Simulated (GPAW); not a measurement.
# Angle-resolved view of monolayer P

How far below the vacuum do the levels of monolayer P lie, and where along the normal do they sit?

Program: GPAW 26.7.0. Level of theory: DFT, PBEsol, PAW datasets of GPAW, plane waves, scalar-relativistic. Results are calculated unless marked as measured.

**1. The starting structure**

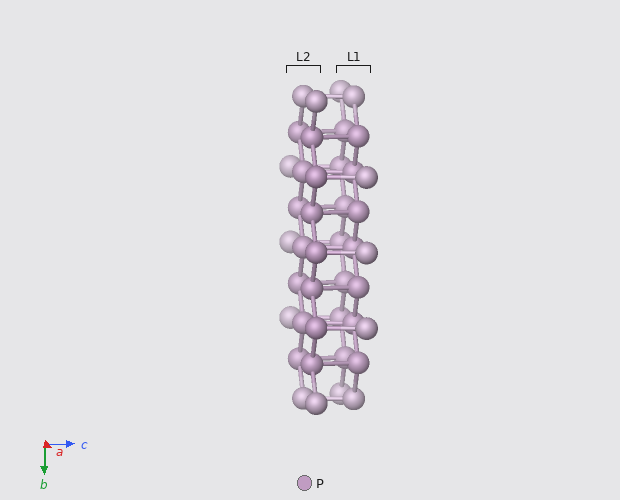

The starting structure, seen from the side, with the c axis across the page (phosphorus pink). 2×3×1 cells are drawn. Some periodic images of atoms are drawn too.

The cell holds 4 atoms: 4 P. Cell: a = 4.379 Å, b = 3.316 Å, c = 17.131 Å, α = 90.0°, β = 90.0°, γ = 90.0°. It derives from P. How the cell was made: sheets cut from a layered crystal; 1 sheet; biaxial strain (%): 0. Regions: L1, 2 atoms (2 P); L2, 2 atoms (2 P). Vacuum lies along c.

As a file:

```xyz
4
Lattice="4.3793 0.0000 0.0000 0.0000 3.3164 0.0000 0.0000 0.0000 17.1308" Properties=species:S:1:pos:R:3
P     1.8363    0.0000    9.6308
P     0.3533    1.6582    9.6308
P     4.0260    1.6582    7.5000
P     2.5430    0.0000    7.5000
```

**2. Relaxation**

The cut or typed positions aren't at rest, and spectra shift with geometry, so the relaxation comes first.

Contents of run.py:

```python
import json
import numpy as np
from ase import Atoms
from ase.parallel import paropen
from gpaw import GPAW, PW, FermiDirac, Mixer, MixerDif, setup_paths
from ase.constraints import FixAtoms
from ase.optimize import BFGS

setup_paths.insert(0, '.')
atoms = Atoms(['P', 'P', 'P', 'P'],
              cell=[[4.3793, 0.0, 0.0], [0.0, 3.3164, 0.0], [0.0, 0.0, 17.130768]],
              scaled_positions=[[0.41932, 0.0, 0.562191], [0.08068, 0.5, 0.562191], [0.91932, 0.5, 0.437809], [0.58068, 0.0, 0.437809]],
              pbc=(True, True, True))
params = dict(mode=PW(420),
              xc='PBEsol',
              kpts={'size': (6, 6, 1), 'gamma': True},
              occupations=FermiDirac(0.02),
              nbands=-8,
              maxiter=200,
              txt='gs.txt',
              mixer=Mixer(0.05, 8, 80))
atoms.calc = calc = GPAW(**params)
opt = BFGS(atoms, trajectory='relax.traj', logfile='relax.log')
done = opt.run(fmax=0.03, steps=45)
atoms.get_potential_energy()
ef = calc.get_fermi_level()
nk, ns = len(calc.get_ibz_k_points()), calc.get_number_of_spins()
out = dict(free=atoms.get_potential_energy(force_consistent=True), ef=ef, nel=calc.get_number_of_electrons(), cell=atoms.cell[:], frac=atoms.get_scaled_positions(wrap=False),
           eig=[[calc.get_eigenvalues(k, s) for k in range(nk)] for s in range(ns)], forces=atoms.get_forces(apply_constraint=False), done=bool(done))
out['v'] = calc.get_electrostatic_potential().mean(axis=(0, 1))
with paropen('out.json', 'w') as f:
    json.dump(out, f, default=lambda a: a.tolist())
```

Run with:

```
gpaw-setup -f PBEsol P > setup.log
OMP_NUM_THREADS=1 mpirun -n 2 gpaw python run.py > run.log
```

Numbers of over 12 decimals in the logs are rounded to 6 here.

Output:

```text
__  _  _
 | _ |_)|_||  |
 |__||  | ||/\| - 26.7.0

units:  Angstrom and eV
cores:  2
OpenMP: True

Versions:

Paths:
        _gpaw.cpython-312-x86_64-linux-gnu.so

Git-hashes:

OMP_NUM_THREADS: 1

Environment variables:
  GPAW_CPUPY:          False
  GPAW_DEBUG:          False
  GPAW_MPI_BACKEND:    cgpaw
  GPAW_MPI_OPTIONS:    None
  GPAW_NO_C_EXTENSION: False
  GPAW_NO_GPU_MPI:     False
  GPAW_TRACE:          False
  GPAW_USE_GPUS:       False

Input parameters:
  mode=PW(ecut=420.0),
  kpts=MonkhorstPack(size=(6, 6, 1), gamma=True),
  maxiter=200,
  mixer=Pulay(name='pulay', nmaxold=8, beta=0.05, weight=80, sigma=0.015, g_ss=None),
  nbands=-8,
  occupations=Occupations(name='fermi-dirac', width=0.02, fixmagmom=False),
  xc=XC(name='PBEsol')

Diagonalizing LCAO Hamiltonian
Converting LCAO to pw mode
   .----------.
  /|          |
 * |          |
 | |          |
 | |          |
 | |          |
 | |          |
 | |          |
 | |          |
 | |          |
 | P          |
 | |  P       |
 | |          |
 | |        P |
 | |   P      |
 | |          |
 | |          |
 | |          |
 | |          |
 | |          |
 | |          |
 | .----------.
 |/          /
 *----------*

Atoms  # Å, Bohr magnetons
|   | symbol |        x |        y |        z |    initial magnetic moments |
|---|--------|----------|----------|----------|-----------------------------|
| 0 |      P | 1.836328 | 0.000000 | 9.630764 | ( 0.0000,  0.0000,  0.0000) |
| 1 |      P | 0.353322 | 1.658200 | 9.630764 | ( 0.0000,  0.0000,  0.0000) |
| 2 |      P | 4.025978 | 1.658200 | 7.500004 | ( 0.0000,  0.0000,  0.0000) |
| 3 |      P | 2.542972 | 0.000000 | 7.500004 | ( 0.0000,  0.0000,  0.0000) |

Unit cell  # Å
| periodic |        x |        y |         z |   lengths |    angles |
|----------|----------|----------|-----------|-----------|-----------|
|      yes | 4.379300 | 0.000000 |  0.000000 |  4.379300 | 90.000000 |
|      yes | 0.000000 | 3.316400 |  0.000000 |  3.316400 | 90.000000 |
|      yes | 0.000000 | 0.000000 | 17.130768 | 17.130768 | 90.000000 |

Number of symmetries: 4
Symmetry operations  # r_c * U_cc + t_c -> r_c
|   | kind |            matrix            |
|---|------|------------------------------|
| 0 |  E   |  1, 0, 0,  0, 1, 0,  0, 0, 1 |
| 1 |  σ   |  1, 0, 0,  0,-1, 0,  0, 0, 1 |
| 2 |  C2  | -1, 0, 0,  0, 1, 0,  0, 0,-1 |
| 3 |  i   | -1, 0, 0,  0,-1, 0,  0, 0,-1 |

BZ-sampling:
  Number of BZ points: 36
  Number of IBZ points: 16

  Monkhorst-Pack size: [6, 6, 1]
  Monkhorst-Pack shift: [0.083333, 0.083333, 0.0]

K-points  # in reciprocal-cell coordinates
|     |                                coordinates |     weight |
|-----|--------------------------------------------|------------|
|   0 | (  0.00000000,   0.00000000,   0.00000000) | 0.02777778 |
|   1 | (  0.00000000,   0.16666667,   0.00000000) | 0.05555556 |
|   2 | (  0.00000000,   0.33333333,   0.00000000) | 0.05555556 |
|   3 | (  0.00000000,   0.50000000,   0.00000000) | 0.02777778 |
|   4 | (  0.16666667,   0.00000000,   0.00000000) | 0.05555556 |
|   5 | (  0.16666667,   0.16666667,   0.00000000) | 0.11111111 |
|   6 | (  0.16666667,   0.33333333,   0.00000000) | 0.11111111 |
|   7 | (  0.16666667,   0.50000000,   0.00000000) | 0.05555556 |
|   8 | (  0.33333333,   0.00000000,   0.00000000) | 0.05555556 |
|   9 | (  0.33333333,   0.16666667,   0.00000000) | 0.11111111 |
| ... |                                            |            |
|  15 | (  0.50000000,   0.50000000,   0.00000000) | 0.02777778 |

Plane wave coefficients: 4905
Cutoff: 420.0 eV

Spin-components: 1 (collinear spins)
Bands:           18
Projectors:      20
Spin-degeneracy: 2
Datatype:        complex128

  Storage: CPU
  Wave functions: 22_602_240 bytes (11_301_120 per core)
  Projectors: 22_602_240 bytes (11_301_120 per core)

Parallelization:
  kpt:    2
  domain: 1
  band:   1

Density:
  Valence electrons: 20.0
  Components: 1
  Grid points: [21 16 81]
  Charge: 0.0  # |e|

Potential:
  Grid points: [21 16 81]

species:
  P:
    name:    Phosphorus
    Z:       15.0
    valence: 5
    core:    10
    charge:  0.0  # [|e|]
    compensation charges:
      type: gauss
      rc: 0.30  # [Å]
      lmax: 2
    cutoffs:
      filter: 1.69  # [Å]
      core: 1.81  # [Å]
    projectors
    | kind |    occ | energy [eV] | rcut [Å] |
    |------|--------|-------------|----------|
    |   3s |  2.000 |     -13.916 |    0.953 |
    |   3p |  3.000 |      -5.479 |    0.953 |
    |    s |        |      13.296 |    0.953 |
    |    p |        |      21.732 |    0.953 |
    |    d |        |       0.000 |    0.953 |

    Using partial waves for P as LCAO basis

Reference energy: -37147.566971  # eV

eigensolver:
  PPCG
  Converge bands: occupied
  niter=2

density mixing:
  Pulay-Mixer
  Linear mixing parameters: 0.05
  Old densities: 8
  Fourier metric: weight=80, sigma=0.015

occupation numbers:
  Fermi-Dirac:
    width: 0.0200  # eV

poisson solver:
  ecut: 3360.0  # eV

xc functional:
  name: PBEsol with 2 nearest neighbor stencil

Initialization done in: 2.124 s

convergence criteria:
- Maximum [total energy] change in last 3 cyles: 0.0005 eV / valence electron
- Maximum integral of absolute [dens]ity change: 0.0001 electrons / valence electron
- Maximum integral of absolute [eigenst]ate change: 4e-08 eV^2 / valence electron
maximum number of iterations: 200

SCF iterations
|iter     |     time |      energy | eigst |  dens |
|---------|----------|-------------|-------|-------|
|iter:   1|          |  -22.783515 | +0.19 |       |
|iter:   2|          |  -22.827106 | -1.36 | -1.00 |
|iter:   3|          |  -22.688957 | -2.38 | -1.04 |
|iter:   4|          |  -22.678978 | -2.81 | -1.43 |
|iter:   5|          |  -22.675824 | -3.12 | -1.85 |
|iter:   6|          |  -22.675036c| -4.06 | -2.13 |
|iter:   7|          |  -22.674440c| -4.03 | -2.39 |
|iter:   8|          |  -22.674435c| -5.31 | -2.87 |
|iter:   9|          |  -22.674410c| -5.27 | -2.89 |
|iter:  10|          |  -22.674394c| -5.65 | -3.29 |
|iter:  11|          |  -22.674393c| -6.59 | -3.66 |
|iter:  12|          |  -22.674393c| -7.11 | -4.02c|
|iter:  13|          |  -22.674393c| -7.60c| -4.49c|

Converged in 13 steps
SCF loop duration: 14.198 s (1.092 s/step)
Energy contributions relative to reference atoms: (reference = -37147.566971)

Energy contributions:
  Kinetic:          22.938023
  Coulomb:         -22.318667
  Zero:             -0.085867
  External:          0.000000
  Xc:              -23.207882
  Entropy:          -0.000000
  Spinorbit:         0.000000
  ----------------------------
  Free energy:     -22.674393
  Extrapolated:    -22.674393

dipole moment: (0.000006, -17.980821, 0.000024)  # |e|*Ang

Fermi level: -1.202
Eigenvalues  # (at kpt = [0.000, 0.000, 0.000])
| band index |      eig [eV] | occ [0-2] |
|------------|---------------|-----------|
|          0 |       -16.757 |     2.000 |
|        ... |               |           |
|          2 |       -10.496 |     2.000 |
|          3 |        -7.374 |     2.000 |
|          4 |        -6.307 |     2.000 |
|          5 |        -5.992 |     2.000 |
|          6 |        -5.147 |     2.000 |
|          7 |        -3.473 |     2.000 |
|          8 |        -3.402 |     2.000 |
|          9 |        -1.522 |     2.000 |
|         10 |        -0.882 |     0.000 |
|         11 |        -0.184 |     0.000 |
|         12 |         1.018 |     0.000 |
|         13 |         1.896 |     0.000 |
|         14 |         2.873 |     0.000 |
|         15 |         2.903 |     0.000 |
|         16 |         4.015 |     0.000 |
|         17 |         4.571 |     0.000 |

Gap: 0.640 eV
Transition (v -> c):
  (s=0, k=0, n=9, [0.00, 0.00, 0.00]) -> (s=0, k=0, n=10, [0.00, 0.00, 0.00])
No difference between direct/indirect transitions

Forces  # eV/Ang
|        x |       y |        z |
|----------|---------|----------|
|  0.01063 | 0.00000 | -0.06446 |  # P    0
| -0.01063 | 0.00000 | -0.06446 |  # P    1
|  0.01063 | 0.00000 |  0.06446 |  # P    2
| -0.01063 | 0.00000 |  0.06446 |  # P    3

Force computation time: 0.132  # s
   .----------.
  /|          |
 * |          |
 | |          |
 | |          |
 | |          |
 | |          |
 | |          |
 | |          |
 | |          |
 | P          |
 | |  P       |
 | |          |
 | |        P |
 | |   P      |
 | |          |
 | |          |
 | |          |
 | |          |
 | |          |
 | |          |
 | .----------.
 |/          /
 *----------*

Atoms  # Å, Bohr magnetons
|   | symbol |        x |        y |        z |    initial magnetic moments |
|---|--------|----------|----------|----------|-----------------------------|
| 0 |      P | 1.836480 | 0.000000 | 9.629843 | ( 0.0000,  0.0000,  0.0000) |
| 1 |      P | 0.353170 | 1.658200 | 9.629843 | ( 0.0000,  0.0000,  0.0000) |
| 2 |      P | 4.026130 | 1.658200 | 7.500925 | ( 0.0000,  0.0000,  0.0000) |
| 3 |      P | 2.542820 | 0.000000 | 7.500925 | ( 0.0000,  0.0000,  0.0000) |

Unit cell  # Å
| periodic |        x |        y |         z |   lengths |    angles |
|----------|----------|----------|-----------|-----------|-----------|
|      yes | 4.379300 | 0.000000 |  0.000000 |  4.379300 | 90.000000 |
|      yes | 0.000000 | 3.316400 |  0.000000 |  3.316400 | 90.000000 |
|      yes | 0.000000 | 0.000000 | 17.130768 | 17.130768 | 90.000000 |

Initialization done in: 0.323 s

convergence criteria:
- Maximum [total energy] change in last 3 cyles: 0.0005 eV / valence electron
- Maximum integral of absolute [dens]ity change: 0.0001 electrons / valence electron
- Maximum integral of absolute [eigenst]ate change: 4e-08 eV^2 / valence electron
maximum number of iterations: 200

SCF iterations
|iter     |     time |      energy | eigst |  dens |
|---------|----------|-------------|-------|-------|
|iter:   1|          |  -22.674679c| -5.10 |       |
|iter:   2|          |  -22.674661c| -6.74 | -3.17 |
|iter:   3|          |  -22.674610c| -5.40 | -3.25 |
|iter:   4|          |  -22.674610c| -7.26 | -3.86 |
|iter:   5|          |  -22.674606c| -7.39 | -3.90 |
|iter:   6|          |  -22.674606c| -7.20 | -4.17c|
|iter:   7|          |  -22.674606c| -7.74c| -4.22c|

Converged in 7 steps
SCF loop duration: 7.393 s (1.056 s/step)
Energy contributions relative to reference atoms: (reference = -37147.566971)

Energy contributions:
  Kinetic:          23.015497
  Coulomb:         -22.371716
  Zero:             -0.088952
  External:          0.000000
  Xc:              -23.229435
  Entropy:          -0.000000
  Spinorbit:         0.000000
  ----------------------------
  Free energy:     -22.674606
  Extrapolated:    -22.674606

dipole moment: (-0.000023, -17.980558, -0.000089)  # |e|*Ang

Fermi level: -1.200
Eigenvalues  # (at kpt = [0.000, 0.000, 0.000])
| band index |      eig [eV] | occ [0-2] |
|------------|---------------|-----------|
|          0 |       -16.763 |     2.000 |
|        ... |               |           |
|          2 |       -10.507 |     2.000 |
|          3 |        -7.377 |     2.000 |
|          4 |        -6.313 |     2.000 |
|          5 |        -5.990 |     2.000 |
|          6 |        -5.151 |     2.000 |
|          7 |        -3.472 |     2.000 |
|          8 |        -3.400 |     2.000 |
|          9 |        -1.525 |     2.000 |
|         10 |        -0.875 |     0.000 |
|         11 |        -0.186 |     0.000 |
|         12 |         1.018 |     0.000 |
|         13 |         1.888 |     0.000 |
|         14 |         2.873 |     0.000 |
|         15 |         2.903 |     0.000 |
|         16 |         4.015 |     0.000 |
|         17 |         4.557 |     0.000 |

Gap: 0.650 eV
Transition (v -> c):
  (s=0, k=0, n=9, [0.00, 0.00, 0.00]) -> (s=0, k=0, n=10, [0.00, 0.00, 0.00])
No difference between direct/indirect transitions

Forces  # eV/Ang
|        x |       y |        z |
|----------|---------|----------|
|  0.00435 | 0.00000 | -0.04709 |  # P    0
| -0.00435 | 0.00000 | -0.04709 |  # P    1
|  0.00435 | 0.00000 |  0.04709 |  # P    2
| -0.00435 | 0.00000 |  0.04709 |  # P    3

Force computation time: 0.146  # s
   .----------.
  /|          |
 * |          |
 | |          |
 | |          |
 | |          |
 | |          |
 | |          |
 | |          |
 | |          |
 | P          |
 | |  P       |
 | |          |
 | |        P |
 | |   P      |
 | |          |
 | |          |
 | |          |
 | |          |
 | |          |
 | |          |
 | .----------.
 |/          /
 *----------*

Atoms  # Å, Bohr magnetons
|   | symbol |        x |         y |        z |    initial magnetic moments |
|---|--------|----------|-----------|----------|-----------------------------|
| 0 |      P | 1.836709 | -0.000000 | 9.627390 | ( 0.0000,  0.0000,  0.0000) |
| 1 |      P | 0.352941 |  1.658200 | 9.627390 | ( 0.0000,  0.0000,  0.0000) |
| 2 |      P | 4.026359 |  1.658200 | 7.503378 | ( 0.0000,  0.0000,  0.0000) |
| 3 |      P | 2.542591 |  0.000000 | 7.503378 | ( 0.0000,  0.0000,  0.0000) |

Unit cell  # Å
| periodic |        x |        y |         z |   lengths |    angles |
|----------|----------|----------|-----------|-----------|-----------|
|      yes | 4.379300 | 0.000000 |  0.000000 |  4.379300 | 90.000000 |
|      yes | 0.000000 | 3.316400 |  0.000000 |  3.316400 | 90.000000 |
|      yes | 0.000000 | 0.000000 | 17.130768 | 17.130768 | 90.000000 |

Initialization done in: 0.284 s

convergence criteria:
- Maximum [total energy] change in last 3 cyles: 0.0005 eV / valence electron
- Maximum integral of absolute [dens]ity change: 0.0001 electrons / valence electron
- Maximum integral of absolute [eigenst]ate change: 4e-08 eV^2 / valence electron
maximum number of iterations: 200

SCF iterations
|iter     |     time |      energy | eigst |  dens |
|---------|----------|-------------|-------|-------|
|iter:   1|          |  -22.675468c| -4.22 |       |
|iter:   2|          |  -22.675322c| -5.89 | -2.73 |
|iter:   3|          |  -22.674915c| -4.51 | -2.81 |
|iter:   4|          |  -22.674914c| -6.37 | -3.41 |
|iter:   5|          |  -22.674879c| -6.39 | -3.45 |
|iter:   6|          |  -22.674877c| -6.34 | -3.73 |
|iter:   7|          |  -22.674875c| -6.87 | -3.76 |
|iter:   8|          |  -22.674875c| -7.99c| -4.44c|

Converged in 8 steps
SCF loop duration: 9.133 s (1.142 s/step)
Energy contributions relative to reference atoms: (reference = -37147.566971)

Energy contributions:
  Kinetic:          23.267679
  Coulomb:         -22.563725
  Zero:             -0.089449
  External:          0.000000
  Xc:              -23.289380
  Entropy:          -0.000000
  Spinorbit:         0.000000
  ----------------------------
  Free energy:     -22.674875
  Extrapolated:    -22.674875

dipole moment: (-0.000026, -17.980268, -0.000101)  # |e|*Ang

Fermi level: -1.193
Eigenvalues  # (at kpt = [0.000, 0.000, 0.000])
| band index |      eig [eV] | occ [0-2] |
|------------|---------------|-----------|
|          0 |       -16.779 |     2.000 |
|        ... |               |           |
|          2 |       -10.536 |     2.000 |
|          3 |        -7.383 |     2.000 |
|          4 |        -6.329 |     2.000 |
|          5 |        -5.984 |     2.000 |
|          6 |        -5.162 |     2.000 |
|          7 |        -3.468 |     2.000 |
|          8 |        -3.395 |     2.000 |
|          9 |        -1.531 |     2.000 |
|         10 |        -0.856 |     0.000 |
|         11 |        -0.192 |     0.000 |
|         12 |         1.016 |     0.000 |
|         13 |         1.869 |     0.000 |
|         14 |         2.875 |     0.000 |
|         15 |         2.905 |     0.000 |
|         16 |         4.015 |     0.000 |
|         17 |         4.551 |     0.000 |

Gap: 0.675 eV
Transition (v -> c):
  (s=0, k=0, n=9, [0.00, 0.00, 0.00]) -> (s=0, k=0, n=10, [0.00, 0.00, 0.00])
No difference between direct/indirect transitions

Forces  # eV/Ang
|        x |       y |        z |
|----------|---------|----------|
| -0.00955 | 0.00000 | -0.00779 |  # P    0
|  0.00956 | 0.00000 | -0.00779 |  # P    1
| -0.00956 | 0.00000 |  0.00779 |  # P    2
|  0.00955 | 0.00000 |  0.00779 |  # P    3

Force computation time: 0.153  # s
```

Elapsed: 37 s, on 2 MPI ranks of Intel Xeon at 2.80GHz (Skylake/Cascade Lake), shared host; 70 s of CPU time.

Hardly anything moved in the relaxation; the energy changed by under 0.2 meV an atom.

A gap read on the k-mesh alone can miss the band edges.

Numbers from this step:

* free energy: -22.67 eV
* Fermi energy: -1.193 eV
* gap on the k-mesh: 0.6752 eV
* ionisation potential, upper face: 4.895 eV
* upper vacuum level less the lowest empty level (Kohn–Sham affinity): 4.220 eV
* ionisation potential, lower face: 4.895 eV

(Continued in part 2 of 2.)

[Logs are printed without paths, hosts, clocks, repeated set-up lines and the standing remarks that a program may print on its own settings, such as how far it seeks lower states.]

[Hosts, paths, dates, database ids (printed as entryN), source tags and the programs' standing remarks are cut or masked in the printed files.]

[Maps of the electrostatic potential energy from the unnamed code leave out the sawtooth potential of an applied field or a dipole correction, so their vacuum need not be flat; work functions include it.]
